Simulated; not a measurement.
# Run report: CH4Zn, geometry relaxation

System: CH4Zn.
Method: RKS PBE0-D4/def2-TZVP.

Figures and captions count atoms from 1; the log counts them from 0 in places.

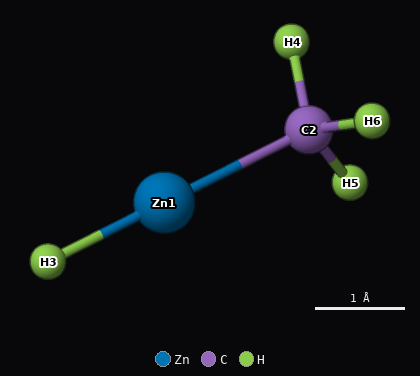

The structure as given in the input (ball-and-stick view, seen at a tilt; atoms are numbered from 1 in the order of the input). Sticks mark near contacts.

Key numbers:

```tsv
quantity	value
outcome	converged
total energy	−49513.8325 eV
mean-field energy	−49513.7773 eV
dispersion energy	−0.0552 eV
SCF solution under orbital rotations	stable
largest force (length of the vector) at the end	0.003 eV/Å
dipole moment	0.49 D
hardware	8 threads of Intel Xeon, 31 GiB of memory available, shared host
wall time	1.2 s (CPU time 6.6 s)
peak memory	0.46 GiB
```

The input:
```yaml
crystal:
  periodic: [false, false, false]
  atoms:
    - {symbol: Zn, position_ang: [0.250539, -0.417374, -0.279906]}
    - {symbol: C, position_ang: [-1.004491, 0.592332, -1.353551]}
    - {symbol: H, position_ang: [1.261714, -1.237116, 0.570936]}
    - {symbol: H, position_ang: [-1.991842, 0.124600, -1.338937]}
    - {symbol: H, position_ang: [-0.670886, 0.649326, -2.392454]}
    - {symbol: H, position_ang: [-1.106383, 1.611392, -0.972748]}
basis:
  gaussian: {orbitals: def2-TZVP}
hamiltonian: {xc: pbe0, dispersion: d4}
relax: {f_tol: 0.005, max_steps: 200}
```

Launch command:
```bash
dft run in.yaml --threads 8 --pin off --events-out ev --progress --plain --max-ram 19148MiB
```

The program's output:
```
Functional definition: PBE0
  name "PBE0"
  cite "Adamo & Barone, J. Chem. Phys. 110, 6158 (1999) doi:10.1063/1.478522"
  cite "Perdew, Burke & Ernzerhof, Phys. Rev. Lett. 77, 3865 (1996) doi:10.1103/PhysRevLett.77.3865"
  parent pbe
  parameter a = 0.25
  parameter kappa = 0.804
  parameter beta = 0.06672455060314922
  exchange = (1 - a)*pbe_x(kappa = kappa, mu = beta*pi^2/3) + a*exact_x
  correlation = pbe_c(beta = beta)
897 factors; their error is unknown
mean field evaluation 1: about -49506.5267 eV, gradient 6.2e1 eV
mean field evaluation 2: about -49498.9781 eV, gradient 9.5e1 eV
mean field evaluation 4: about -49513.6391 eV, gradient 5.9e0 eV
mean field evaluation 8: about -49513.7760 eV, gradient 5.5e-2 eV
mean field -49513.77598644 eV, -1819.5977058589 hartree, gradient 5.6e-5 eV, S^2 0.000000; 0 other end points of the search recorded, 0 dependent functions left out
the calculation of the forces begins
reference -49513.77601711 eV, -1819.5977069858 hartree; 20, 20 occupied and 83, 83 virtual orbitals, 897 factors
relax step   1: F+E_penalty+E_count = -49513.83117955 eV  Δ(F+E_penalty+E_count) = +0.000e0 eV  max|allowed force component| = 1.502e-1 eV/Å  Δτ_max = 0.0000 Å  (23 SCF iters, accepted)
these checks for a lower state are left out or cut short: starts, cluster_reference, orbital_swaps, neighbouring_geometries, increment
897 factors; their error is unknown
mean field evaluation 16: about -49513.6998 eV, gradient 3.2e-4 eV
mean field -49513.77711450 eV, -1819.5977473144 hartree, gradient 2.6e-5 eV, S^2 0.000000; 0 other end points of the search recorded, 0 dependent functions left out
the calculation of the forces begins
reference -49513.77714519 eV, -1819.5977484423 hartree; 20, 20 occupied and 83, 83 virtual orbitals, 897 factors
relax step   2: F+E_penalty+E_count = -49513.83232004 eV  Δ(F+E_penalty+E_count) = -1.140e-3 eV  max|allowed force component| = 4.892e-2 eV/Å  Δτ_max = 0.0070 Å  (28 SCF iters, accepted)
these checks for a lower state are left out or cut short: starts, cluster_reference, orbital_swaps, neighbouring_geometries, increment
897 factors; their error is unknown
mean field -49513.77723254 eV, -1819.5977516522 hartree, gradient 2.6e-5 eV, S^2 0.000000; 0 other end points of the search recorded, 0 dependent functions left out
the calculation of the forces begins
reference -49513.77726324 eV, -1819.5977527806 hartree; 20, 20 occupied and 83, 83 virtual orbitals, 897 factors
relax step   3: F+E_penalty+E_count = -49513.83244275 eV  Δ(F+E_penalty+E_count) = -1.227e-4 eV  max|allowed force component| = 2.665e-3 eV/Å  Δτ_max = 0.0027 Å  (29 SCF iters, accepted)
897 factors; their error is unknown
mean field evaluation 32: about -49498.9851 eV, gradient 9.5e1 eV
```

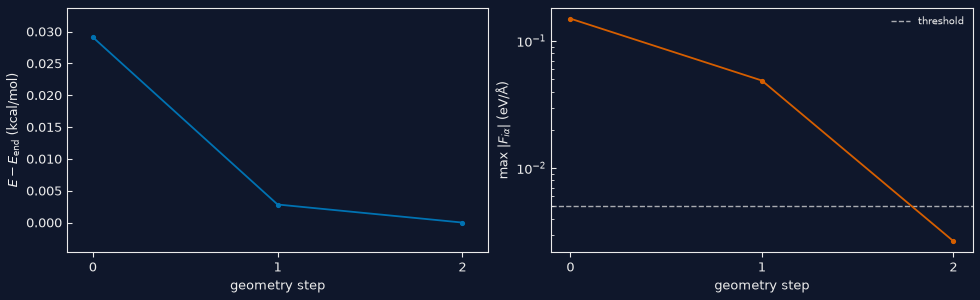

Progress of the relaxation, step by step (the first geometry is step 0 here and step 1 in the log). The largest move after the best rigid fit is that of Zn1, 0.010 Å. Largest moves by element: Zn 0.010 Å, H 0.005 Å, C 0.003 Å. Among the contacts that change: Zn1–H3 1.555 → 1.544 Å, Zn1–C2 1.936 → 1.941 Å. The energy falls by 0.03 kcal/mol in 2 geometry steps. The largest force component goes from 0.15 to 0.0027 eV/Å. (Atoms are counted from 1 in the order of the input.)

```
mean field -49513.77723254 eV, -1819.5977516522 hartree, gradient 2.8e-5 eV, S^2 0.000000; 1 other end points of the search recorded, 0 dependent functions left out
the calculation of the forces begins
reference -49513.77726324 eV, -1819.5977527806 hartree; 20, 20 occupied and 83, 83 virtual orbitals, 897 factors
Total energy: -49513.83247345 eV, -1819.5997817182 hartree
Atom 0 at     0.256709    -0.424690    -0.279922 Å, force     0.000828    -0.001006    -0.000026 eV/Å
Atom 1 at    -1.002982     0.591124    -1.351803 Å, force    -0.001664     0.000559    -0.002665 eV/Å
Atom 2 at     1.259125    -1.233472     0.572162 Å, force     0.000499    -0.000127     0.000985 eV/Å
Atom 3 at    -1.992695     0.126964    -1.340355 Å, force    -0.000272    -0.000368     0.000506 eV/Å
Atom 4 at    -0.673899     0.651585    -2.392573 Å, force     0.000312    -0.000035     0.000146 eV/Å
Atom 5 at    -1.107607     1.611649    -0.974169 Å, force     0.000296     0.000978     0.001054 eV/Å
Dipole moment:    -0.066348     0.053595    -0.056268 e Å
```

Trajectory as extended XYZ (Å, eV, eV/Å), 3 frames, from step=1 to step=3:
```
6
Properties=species:S:1:pos:R:3:forces:R:3 step=1 energy=-49513.83118
Zn    0.2505   -0.4174   -0.2799    0.1502  -0.1330   0.1004
C    -1.0045    0.5923   -1.3536   -0.0075   0.0112   0.0115
H     1.2617   -1.2371    0.5709   -0.0896   0.0777  -0.0636
H    -1.9918    0.1246   -1.3389   -0.0205   0.0112  -0.0149
H    -0.6709    0.6493   -2.3925   -0.0122   0.0123  -0.0147
H    -1.1064    1.6114   -0.9727   -0.0204   0.0206  -0.0187
6
Properties=species:S:1:pos:R:3:forces:R:3 step=2 energy=-49513.83232
Zn    0.2549   -0.4228   -0.2806    0.0489  -0.0408   0.0383
C    -1.0034    0.5916   -1.3520   -0.0052   0.0050   0.0010
H     1.2599   -1.2345    0.5718   -0.0279   0.0235  -0.0214
H    -1.9923    0.1264   -1.3398   -0.0094   0.0004  -0.0046
H    -0.6726    0.6506   -2.3919   -0.0031   0.0045  -0.0114
H    -1.1078    1.6119   -0.9742   -0.0033   0.0074  -0.0020
6
Properties=species:S:1:pos:R:3:forces:R:3 step=3 energy=-49513.83244
Zn    0.2567   -0.4247   -0.2799    0.0008  -0.0010   0.0000
C    -1.0030    0.5911   -1.3518   -0.0017   0.0006  -0.0027
H     1.2591   -1.2335    0.5722    0.0005  -0.0001   0.0010
H    -1.9927    0.1270   -1.3404   -0.0003  -0.0004   0.0005
H    -0.6739    0.6516   -2.3926    0.0003   0.0000   0.0001
H    -1.1076    1.6116   -0.9742    0.0003   0.0010   0.0011
```
